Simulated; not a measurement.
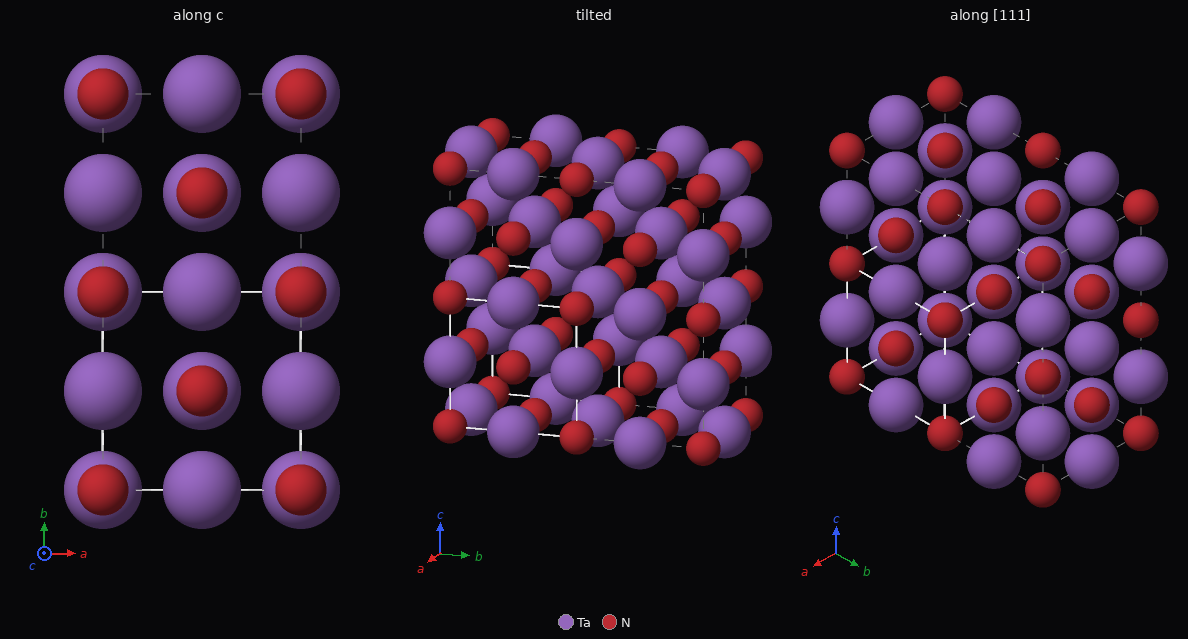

Spheres-only representation of a periodic structure, projected along the c axis, slightly off an axis and along [111]. A 1×2×2 array of cells is drawn; the conventional unit cell has the solid edges. Cell: a = 4.358 Å, b = 4.358 Å, c = 4.358 Å, α = 90.00°, β = 90.00°, γ = 90.00°.

Describe the crystal.

Its composition is TaN. The symmetry is that of Fm-3m (No. 225), on a face-centred cubic lattice. The structure is of the kind named rock salt (NaCl type). The cell holds 8 atoms (4 Ta, 4 N), Z = 4.

The model was built from a structure as deposited in the Crystallography Open Database. Earlier steps of the study may have refined or changed the cell and positions. It was run through an electronic-structure code as a DFT input.

Timing: the run behind this (16 atoms in its input) needed 2 min of wall time on one thread of Arm Neoverse V2. The host was shared, so the time is rough. The program was a development build.
